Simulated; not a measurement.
**Si_F in MgF2 (P4_2/mnm), charge +1**

Aim: the structure, spin and electronic states of Si_F in MgF2 (P4_2/mnm) with charge +1. The model is a cell of 72 host atoms with 1 F taken out and 1 Si put in.

Main program and level: unnamed code; plane-wave PAW DFT, PBEsol; relaxation and single points of a defect supercell at fixed charge in a uniform background.

### Step 1. Starting point

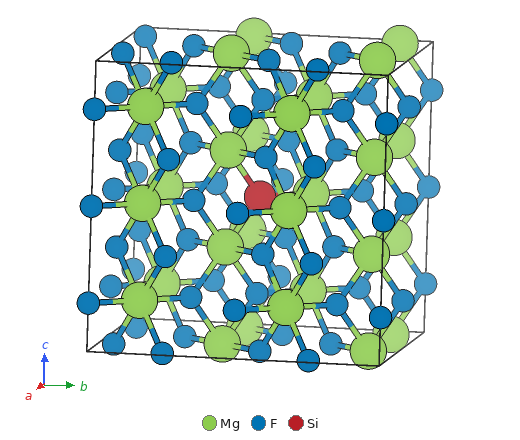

The cell as given, slightly off an axis (magnesium green, fluorine blue, silicon red). Bonds to atoms that aren't drawn are left out. Some periodic images of atoms are drawn too.

The cell holds 72 atoms: 24 Mg, 47 F and 1 Si. Its edges and angles: a = 9.279 Å, b = 9.279 Å, c = 9.191 Å, α = 90.0°, β = 90.0°, γ = 90.0°. It derives from MgF2 (space group P4_2/mnm). Nearest the centre at fractional (0.402, 0.598, 0.500): Si28 at 0.00 Å, Mg25 at 1.99 Å, Mg62 at 2.00 Å, Mg68 at 2.00 Å, F48 at 2.58 Å, F29 at 2.82 Å, F15 at 2.82 Å, F35 at 2.82 Å. The cell carries charge +1.

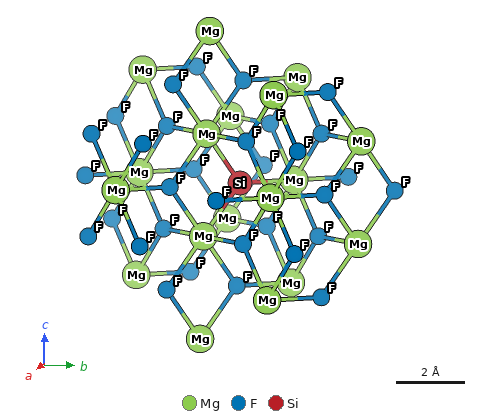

The atoms within 5 Å of the centre.

Known beforehand: the electronic dielectric constant, (2.03, 2.03, 2.06), and the static one, (5.73, 5.73, 4.84), from a response run on this crystal (DFPT, PBEsol) at that run's own cell.

The cell's shortest repeat is 9.2 Å.

### Step 2. Relaxation, PBEsol

Each atom starts 0.05 Å or so off its site in a random direction: a symmetric start keeps its symmetry, and would miss off-centre moves and Jahn–Teller distortions. Forces are taken at one point at (¼, ¼, ¼). The cell holds 1 electron fewer than the neutral one, with a uniform background that keeps it neutral on the whole.

qp1.relax/input.yaml

```yaml
crystal:
  lattice:
    - [9.27873723, 0.0, 0.0]
    - [0.0, 9.27873723, 0.0]
    - [0.0, 0.0, 9.19092355]
  atoms:
    - { symbol: Mg, position: [0.25, 0.25, 0.16666667] }
    - { symbol: Mg, position: [0.0, 0.0, 0.0] }
    - { symbol: F, position: [0.34826869, 0.34826869, 0.0] }
    - { symbol: F, position: [0.40173131, 0.09826869, 0.16666667] }
    - { symbol: F, position: [0.15173131, 0.15173131, 0.0] }
    - { symbol: F, position: [0.09826869, 0.40173131, 0.16666667] }
    - { symbol: Mg, position: [0.25, 0.25, 0.5] }
    - { symbol: Mg, position: [0.0, 0.0, 0.33333333] }
    - { symbol: F, position: [0.34826869, 0.34826869, 0.33333333] }
    - { symbol: F, position: [0.40173131, 0.09826869, 0.5] }
    - { symbol: F, position: [0.15173131, 0.15173131, 0.33333333] }
    - { symbol: F, position: [0.09826869, 0.40173131, 0.5] }
    - { symbol: Mg, position: [0.25, 0.25, 0.83333333] }
    - { symbol: Mg, position: [0.0, 0.0, 0.66666667] }
    - { symbol: F, position: [0.34826869, 0.34826869, 0.66666667] }
    - { symbol: F, position: [0.40173131, 0.09826869, 0.83333333] }
    - { symbol: F, position: [0.15173131, 0.15173131, 0.66666667] }
    - { symbol: F, position: [0.09826869, 0.40173131, 0.83333333] }
    - { symbol: Mg, position: [0.25, 0.75, 0.16666667] }
    - { symbol: Mg, position: [0.0, 0.5, 0.0] }
    - { symbol: F, position: [0.34826869, 0.84826869, 0.0] }
    - { symbol: F, position: [0.40173131, 0.59826869, 0.16666667] }
    - { symbol: F, position: [0.15173131, 0.65173131, 0.0] }
    - { symbol: F, position: [0.09826869, 0.90173131, 0.16666667] }
    - { symbol: Mg, position: [0.25, 0.75, 0.5] }
    - { symbol: Mg, position: [0.0, 0.5, 0.33333333] }
    - { symbol: F, position: [0.34826869, 0.84826869, 0.33333333] }
    - { symbol: Si, position: [0.40173131, 0.59826869, 0.5] }
    - { symbol: F, position: [0.15173131, 0.65173131, 0.33333333] }
    - { symbol: F, position: [0.09826869, 0.90173131, 0.5] }
    - { symbol: Mg, position: [0.25, 0.75, 0.83333333] }
    - { symbol: Mg, position: [0.0, 0.5, 0.66666667] }
    - { symbol: F, position: [0.34826869, 0.84826869, 0.66666667] }
    - { symbol: F, position: [0.40173131, 0.59826869, 0.83333333] }
    - { symbol: F, position: [0.15173131, 0.65173131, 0.66666667] }
    - { symbol: F, position: [0.09826869, 0.90173131, 0.83333333] }
    - { symbol: Mg, position: [0.75, 0.25, 0.16666667] }
    - { symbol: Mg, position: [0.5, 0.0, 0.0] }
    - { symbol: F, position: [0.84826869, 0.34826869, 0.0] }
    - { symbol: F, position: [0.90173131, 0.09826869, 0.16666667] }
    - { symbol: F, position: [0.65173131, 0.15173131, 0.0] }
    - { symbol: F, position: [0.59826869, 0.40173131, 0.16666667] }
    - { symbol: Mg, position: [0.75, 0.25, 0.5] }
    - { symbol: Mg, position: [0.5, 0.0, 0.33333333] }
    - { symbol: F, position: [0.84826869, 0.34826869, 0.33333333] }
    - { symbol: F, position: [0.90173131, 0.09826869, 0.5] }
    - { symbol: F, position: [0.65173131, 0.15173131, 0.33333333] }
    - { symbol: F, position: [0.59826869, 0.40173131, 0.5] }
    - { symbol: Mg, position: [0.75, 0.25, 0.83333333] }
    - { symbol: Mg, position: [0.5, 0.0, 0.66666667] }
    - { symbol: F, position: [0.84826869, 0.34826869, 0.66666667] }
    - { symbol: F, position: [0.90173131, 0.09826869, 0.83333333] }
    - { symbol: F, position: [0.65173131, 0.15173131, 0.66666667] }
    - { symbol: F, position: [0.59826869, 0.40173131, 0.83333333] }
    - { symbol: Mg, position: [0.75, 0.75, 0.16666667] }
    - { symbol: Mg, position: [0.5, 0.5, 0.0] }
    - { symbol: F, position: [0.84826869, 0.84826869, 0.0] }
    - { symbol: F, position: [0.90173131, 0.59826869, 0.16666667] }
    - { symbol: F, position: [0.65173131, 0.65173131, 0.0] }
    - { symbol: F, position: [0.59826869, 0.90173131, 0.16666667] }
    - { symbol: Mg, position: [0.75, 0.75, 0.5] }
    - { symbol: Mg, position: [0.5, 0.5, 0.33333333] }
    - { symbol: F, position: [0.84826869, 0.84826869, 0.33333333] }
    - { symbol: F, position: [0.90173131, 0.59826869, 0.5] }
    - { symbol: F, position: [0.65173131, 0.65173131, 0.33333333] }
    - { symbol: F, position: [0.59826869, 0.90173131, 0.5] }
    - { symbol: Mg, position: [0.75, 0.75, 0.83333333] }
    - { symbol: Mg, position: [0.5, 0.5, 0.66666667] }
    - { symbol: F, position: [0.84826869, 0.84826869, 0.66666667] }
    - { symbol: F, position: [0.90173131, 0.59826869, 0.83333333] }
    - { symbol: F, position: [0.65173131, 0.65173131, 0.66666667] }
    - { symbol: F, position: [0.59826869, 0.90173131, 0.83333333] }
  host:
    repeats: [2, 2, 3]
    atoms:
      - { symbol: Mg, position: [0.5, 0.5, 0.5] }
      - { symbol: Mg, position: [0.0, 0.0, 0.0] }
      - { symbol: F, position: [0.69653738, 0.69653738, 0.0] }
      - { symbol: F, position: [0.80346262, 0.19653738, 0.5] }
      - { symbol: F, position: [0.30346262, 0.30346262, 0.0] }
      - { symbol: F, position: [0.19653738, 0.80346262, 0.5] }
total_charge: 1
basis:
  ecutwfc: 420
  xc_grid: 2
hamiltonian:
  xc: pbesol
  pseudopotentials: { kind: paw, paw: { folder: soft_1 }, xc_functional: pbe }
kpoints:
  mp_grid: { grid: [1, 1, 1], shift: [0.25, 0.25, 0.25] }
scf:
  occupations: { method: fixed }
  max_iter: 100
output:
  forces: true
  charged_corrections:
    epsilon: [2.03, 2.03, 2.06]
    static_epsilon: [5.73, 5.73, 4.84]
    defect_position: [0.401731, 0.598269, 0.5]
relax:
  f_tol: 0.02
  max_steps: 80
  random_displacement: { amplitude: 0.05, seed: 7579 }
checkpoint:
  write: "../qp1.relax.run"
  compress: false
  write_wavefunctions: true
  write_every: 100000
```

On the command line:

```sh
dft run input.yaml --threads 4 --pin off --max-ram 15073MiB --backend cpu --events-out ev --progress --plain --runs-dir out
```

Numbers of over 12 decimals in the logs are rounded to 6 here.

Log:

```text
[... repeated set-up lines and file paths are left out, and long positions are rounded to six places ...]
Engine: dft, x86_64-unknown-linux-gnu
Pseudopotentials: kind: paw
Pseudopotential: Mg, paw, valence charge 10, recommended cutoff 420 eV (normal), soft_1/Mg.paw
Pseudopotential: F, paw, valence charge 7, recommended cutoff 420 eV (normal), soft_1/F.paw
Pseudopotential: Si, paw, valence charge 4, recommended cutoff 420 eV (normal), soft_1/Si.paw
Functional definition: PBEsol
  exchange = pbesol_x
  correlation = pbesol_c
Crystal: 72 atoms, lattice volume = 791.292 Å³
Basis set: ecut = 420 eV, 15483 PW (Γ), exchange–correlation on 128×128×128 points (8 copies of the dense FFT grid, shifted against one another)
Bands: 358, of which v1, the nominal top of the filled ones, is band 286 counted from 1 (285 counted from 0)
Symmetry: 1 space group operations
k-points: 1
Non-local potential: Mg, projectors of the file, l = 0: 3, l = 1: 2, l = 2: 1
Non-local potential: F, projectors of the file, l = 0: 2, l = 1: 2, l = 2: 1
Non-local potential: Si, projectors of the file, l = 0: 2, l = 1: 2, l = 2: 1
PAW form: soft (Blöchl's): semilocal exchange-correlation on the pseudo side does not see the compensation charge
PAW frozen core: Mg, regenerated for the run's functional, and the local potential with it (the file was generated under x = pbe(κ = 0.804, μ = 0.219515), c = pbe(β = 0.066725))
PAW frozen core: F, regenerated for the run's functional, and the local potential with it (the file was generated under x = pbe(κ = 0.804, μ = 0.219515), c = pbe(β = 0.066725))
PAW frozen core: Si, regenerated for the run's functional, and the local potential with it (the file was generated under x = pbe(κ = 0.804, μ = 0.219515), c = pbe(β = 0.066725))
PAW one-centre angular grid: Mg, 110 points (default); XC on 64 Gauss nodes
PAW one-centre angular grid: F, 110 points (default); XC on 64 Gauss nodes
PAW one-centre angular grid: Si, 110 points (default); XC on 64 Gauss nodes
Initial density: superposition of atomic densities (chi_scale 0.1, normalization cell, long waves kept (reshape's long-wave potential 0.70 eV rms))
Initial wavefunctions: pseudopotential atomic-orbital guess
Functional: x = pbesol(κ = 0.804, μ = 0.123457), c = pbesol(β = 0.046)
SCF iter   1: F=—  HF=-84277.499383 eV  |F-HF|=—  |Δ(HF+E_count)|=         —  Δρ=1.32e-1  dr2=1.57e2  ethr=3.10e-3  ⟨swp⟩=5.0  Hψ=1063  notcnv=0  defer=70
preconditioner: auto → Resta (q_TF=auto, 2.585 Å⁻¹)  ε∞=3.1  [insulator: Δε(μ)=0.050 eV  Ē_g=17.707 eV  n_scr=250 (ndim 8)  ℏωp=25.7 eV  f_vac=0.002  ε∞_Penn≈3.1]
SCF iter   2: F=—  HF=-84248.961473 eV  |F-HF|=—  |Δ(HF+E_count)|=    2.85e1  Δρ=6.30e-2  dr2=2.62e1  ethr=3.10e-3  ⟨swp⟩=4.0  Hψ=669  notcnv=0  defer=70
SCF iter   3: F=—  HF=-84244.014881 eV  |F-HF|=—  |Δ(HF+E_count)|=    4.95e0  Δρ=3.22e-2  dr2=9.28e0  ethr=3.10e-3  ⟨swp⟩=3.0  Hψ=570  notcnv=0  defer=70
SCF iter   4: F=—  HF=-84243.028197 eV  |F-HF|=—  |Δ(HF+E_count)|=   9.87e-1  Δρ=2.20e-2  dr2=4.20e0  ethr=1.62e-3  ⟨swp⟩=3.0  Hψ=387  notcnv=0  defer=70
SCF iter   5: F=—  HF=-84242.140905 eV  |F-HF|=—  |Δ(HF+E_count)|=   8.87e-1  Δρ=1.22e-2  dr2=1.29e0  ethr=7.35e-4  ⟨swp⟩=3.0  Hψ=576  notcnv=0  defer=70
SCF iter   6: F=—  HF=-84242.036197 eV  |F-HF|=—  |Δ(HF+E_count)|=   1.05e-1  Δρ=1.48e-2  dr2=1.85e0  ethr=2.25e-4  ⟨swp⟩=3.0  Hψ=483  notcnv=0  defer=70
SCF iter   7: F=—  HF=-84242.042676 eV  |F-HF|=—  |Δ(HF+E_count)|=   6.48e-3  Δρ=1.23e-2  dr2=1.24e0  ethr=2.25e-4  ⟨swp⟩=2.0  Hψ=437  notcnv=0  defer=70
SCF iter   8: F=—  HF=-84241.993220 eV  |F-HF|=—  |Δ(HF+E_count)|=   4.95e-2  Δρ=1.03e-2  dr2=8.91e-1  ethr=2.18e-4  ⟨swp⟩=2.0  Hψ=293  notcnv=0  defer=68
SCF iter   9: F=—  HF=-84242.033945 eV  |F-HF|=—  |Δ(HF+E_count)|=   4.07e-2  Δρ=1.50e-2  dr2=1.98e0  ethr=1.56e-4  ⟨swp⟩=2.0  Hψ=437  notcnv=0  defer=69
SCF iter  10: F=—  HF=-84241.972613 eV  |F-HF|=—  |Δ(HF+E_count)|=   6.13e-2  Δρ=1.38e-2  dr2=1.66e0  ethr=1.56e-4  ⟨swp⟩=1.0  Hψ=382  notcnv=0  defer=66
SCF iter  11: F=—  HF=-84241.988169 eV  |F-HF|=—  |Δ(HF+E_count)|=   1.56e-2  Δρ=9.22e-3  dr2=7.50e-1  ethr=1.56e-4  ⟨swp⟩=2.0  Hψ=294  notcnv=0  defer=66
SCF iter  12: F=—  HF=-84241.974182 eV  |F-HF|=—  |Δ(HF+E_count)|=   1.40e-2  Δρ=9.03e-3  dr2=7.18e-1  ethr=1.31e-4  ⟨swp⟩=1.0  Hψ=292  notcnv=0  defer=66
SCF iter  13: F=—  HF=-84241.948147 eV  |F-HF|=—  |Δ(HF+E_count)|=   2.60e-2  Δρ=8.35e-3  dr2=6.17e-1  ethr=1.25e-4  ⟨swp⟩=1.0  Hψ=292  notcnv=0  defer=66
SCF iter  14: F=—  HF=-84241.957312 eV  |F-HF|=—  |Δ(HF+E_count)|=   9.17e-3  Δρ=1.40e-2  dr2=1.75e0  ethr=1.08e-4  ⟨swp⟩=1.0  Hψ=292  notcnv=0  defer=66  recentre
SCF iter  15: F=—  HF=-84241.951525 eV  |F-HF|=—  |Δ(HF+E_count)|=   5.79e-3  Δρ=1.36e-2  dr2=1.64e0  ethr=1.08e-4  ⟨swp⟩=1.0  Hψ=292  notcnv=0  defer=66
SCF iter  16: F=—  HF=-84241.951310 eV  |F-HF|=—  |Δ(HF+E_count)|=   2.16e-4  Δρ=8.58e-3  dr2=6.47e-1  ethr=1.08e-4  ⟨swp⟩=1.0  Hψ=292  notcnv=0  defer=66
SCF iter  17: F=—  HF=-84241.943595 eV  |F-HF|=—  |Δ(HF+E_count)|=   7.71e-3  Δρ=7.57e-3  dr2=5.07e-1  ethr=1.08e-4  ⟨swp⟩=1.0  Hψ=292  notcnv=0  defer=66
SCF iter  18: F=—  HF=-84241.941058 eV  |F-HF|=—  |Δ(HF+E_count)|=   2.54e-3  Δρ=2.67e-3  dr2=6.30e-2  ethr=8.86e-5  ⟨swp⟩=1.0  Hψ=292  notcnv=0  defer=66
[...]
relax step  22: F+E_penalty+E_count = -84250.93348091 eV  Δ(F+E_penalty+E_count) = -8.094e-2 eV  max|allowed force component| = 4.686e-1 eV/Å  Δτ_max = 0.1949 Å  (5 SCF iters, dr2 threshold 8.03e-5 eV, accepted)
relax step  23: F+E_penalty+E_count = -84251.12501378 eV  Δ(F+E_penalty+E_count) = -1.915e-1 eV  max|allowed force component| = 5.273e-1 eV/Å  Δτ_max = 0.2000 Å  (5 SCF iters, dr2 threshold 1.00e-4 eV, accepted)
relax step  24: F+E_penalty+E_count = -84251.27140609 eV  Δ(F+E_penalty+E_count) = -1.464e-1 eV  max|allowed force component| = 2.404e-1 eV/Å  Δτ_max = 0.1964 Å  (5 SCF iters, dr2 threshold 1.00e-4 eV, accepted)
relax step  25: F+E_penalty+E_count = -84251.18396578 eV  Δ(F+E_penalty+E_count) = +8.744e-2 eV  max|allowed force component| = 8.325e-1 eV/Å  Δτ_max = 0.1914 Å  (6 SCF iters, dr2 threshold 1.20e-5 eV, rejected (line search))
relax step  26: F+E_penalty+E_count = -84251.30884094 eV  Δ(F+E_penalty+E_count) = -3.743e-2 eV  max|allowed force component| = 3.775e-1 eV/Å  Δτ_max = 0.0957 Å  (8 SCF iters, accepted)
relax step  27: F+E_penalty+E_count = -84251.31092980 eV  Δ(F+E_penalty+E_count) = -2.089e-3 eV  max|allowed force component| = 1.911e-1 eV/Å  Δτ_max = 0.0936 Å  (5 SCF iters, dr2 threshold 2.96e-5 eV, accepted)
relax step  28: F+E_penalty+E_count = -84251.32888843 eV  Δ(F+E_penalty+E_count) = -1.796e-2 eV  max|allowed force component| = 1.314e-1 eV/Å  Δτ_max = 0.0344 Å  (5 SCF iters, dr2 threshold 9.36e-6 eV, accepted)
relax step  29: F+E_penalty+E_count = -84251.33094490 eV  Δ(F+E_penalty+E_count) = -2.056e-3 eV  max|allowed force component| = 2.212e-2 eV/Å  Δτ_max = 0.0119 Å  (5 SCF iters, dr2 threshold 4.43e-6 eV, accepted)
[...]
relax step  30: F+E_penalty+E_count = -84251.33114940 eV  Δ(F+E_penalty+E_count) = -2.045e-4 eV  max|allowed force component| = 3.064e-3 eV/Å  Δτ_max = 0.0029 Å  (5 SCF iters, accepted)
NSCF: frozen V_eff on 1 k-points
the band table was solved once a step of the walk had ended and its energy, with any forces and stress, was formed, with the checks that follow a solve (1512 applications of the Hamiltonian). They found nothing against the state; [...]
SCF converged after 5 iterations
Free energy (F): -84251.331149 eV
Harris-Foulkes:  -84251.331149 eV  (|F-HF|=4.50e-9)
Internal energy: -84251.331149 eV  (E = F + TS)
E sigma→0 (E₀):  -84251.331149 eV
Fermi energy:    7.234139 eV
--- Per-component energies (eV) ---
  E_band       = -9769.191583
  E_kinetic    = 11088.134440
  E_local      = -66549.804087  (includes V_loc(G=0)·N_el)
  E_nonlocal   = 8822.595209
  E_hartree    = 23406.743699
  E_xc         = -4282.060884
  E_vxc        = -5506.618464  (∫ρ·V_xc dr)
  E_paw        = -16771.775495  (= ΣΔE_a)
  E_vpaw       = -4437.014361  (= ΣTr[D̂ρ^β])
  E_aug_tail   = 0.028188  (compensation charges beyond the density's cutoff)
  E_ewald      = -39968.631280
  E_core_change = 3.439062  (= ΣΔE_core)
  E_smearing   = -0.000000  (= −TS)
  E_closure    = -0.000000  (closes the sum)
  E_deformation_potential = 13.035997  (in the stress; not in F)
  Σ components = -84251.331149   (vs F -84251.331149, Δ=0.00e0)
--- Forces (eV/Å), atoms counted from 1 ---
  atom   1  Mg     0.00166964     0.00129711    -0.00045545
  atom   2  Mg     0.00041470    -0.00179808     0.00029896
  [... 12 atoms left out ...]
  atom  15  F      0.00026167     0.00017716    -0.00072818
  [... 9 atoms left out ...]
  atom  25  Mg    -0.00047694    -0.00181999    -0.00008794
  [... 2 atoms left out ...]
  atom  28  Si    -0.00223783     0.00230992     0.00150988
  atom  29  F     -0.00119771    -0.00172545    -0.00118303
  [... 3 atoms left out ...]
  atom  33  F     -0.00101286    -0.00011506     0.00116608
  [... 1 atom left out ...]
  atom  35  F     -0.00275450     0.00015872    -0.00053045
  [... 12 atoms left out ...]
  atom  48  F     -0.00003314     0.00031947    -0.00005400
  [... 13 atoms left out ...]
  atom  62  Mg     0.00134569     0.00054179    -0.00306339
  [... 5 atoms left out ...]
  atom  68  Mg     0.00034794     0.00101462     0.00136430
  [... 2 atoms left out ...]
  atom  71  F      0.00003016    -0.00048003    -0.00013529
  [... 1 atom left out ...]
  max |Σ_I F_I| component: 8.18e-5 eV/Å
--- Charged-cell corrections in eV (Makov–Payne, q = +1.000 e, ε = [5.730, 5.730, 4.840]) ---
  F (periodic)     = -84251.331149  (uncorrected; the corrections below are reported, never added to it)
  E_corr1          = +0.406973  (monopole, q²α_M/2ε̄L, of the cell on which ε is isotropic)
  F Makov-Payne    = -84250.924177  (F + E_corr1; no measured alignment; for a localised charge, not one spread in a band: unchecked)
  no potential alignment in this run, which stands beside a crystal: run the host's input off dft write-host-input, and read the two finished runs by dft place-levels (neither reads a slab, a wire or a sheet, whose cell leaves a vacuum)
--- Band table (eV) ---
  k-point 0: bands = ["-68.2507", "-68.2493", "-68.2231", "-68.1381", [... 350 left out ...] "17.8655", "17.9089", "17.9528", "17.9972"]
--- Relaxed structure (30 steps of the walk, 28 accepted, 0 SCFs on fresh bases) ---
  F+E_penalty+E_count = -84251.33114940 eV   max|allowed force component| = 3.064e-3 eV/Å
  atoms:
    - { symbol: Mg, position: [0.250492, 0.241290, 0.164709] }
    - { symbol: Mg, position: [-0.000854, -0.008862, -0.000106] }
    [... 12 atoms left out ...]
    - { symbol: F, position: [0.348294, 0.336948, 0.669253] }
    [... 9 atoms left out ...]
    - { symbol: Mg, position: [0.276389, 0.909529, 0.499941] }
    [... 2 atoms left out ...]
    - { symbol: Si, position: [0.299945, 0.644518, 0.499863] }
    - { symbol: F, position: [0.174027, 0.618877, 0.345774] }
    [... 3 atoms left out ...]
    - { symbol: F, position: [0.346805, 0.885081, 0.699687] }
    [... 1 atom left out ...]
    - { symbol: F, position: [0.174177, 0.618583, 0.654081] }
    [... 12 atoms left out ...]
    - { symbol: F, position: [0.597149, 0.395877, 0.499902] }
    [... 13 atoms left out ...]
    - { symbol: Mg, position: [0.501515, 0.486627, 0.331318] }
    [... 5 atoms left out ...]
    - { symbol: Mg, position: [0.501597, 0.486576, 0.668528] }
    [... 2 atoms left out ...]
    - { symbol: F, position: [0.648739, 0.644436, 0.664978] }
    [... 1 atom left out ...]
```

It took 8.2 min on 4 threads of Intel Xeon Platinum 8259CL at 2.50GHz (Skylake/Cascade Lake), shared host; peak memory 1.9 GiB.

(Continued in part 2 of 2.)

[Logs are printed without paths, hosts, clocks, repeated set-up lines and the standing remarks that a program may print on its own settings, such as how far it seeks lower states.]

[Hosts, paths, dates, database ids (printed as entryN), source tags and the programs' standing remarks are cut or masked in the printed files.]

[A defect's name tells the site on which it was built; relaxed atoms can leave that site.]

[For some hosts the program warned that the k-mesh of the response run may be too coarse for force constants and the static dielectric constant; such warnings are not shown here.]
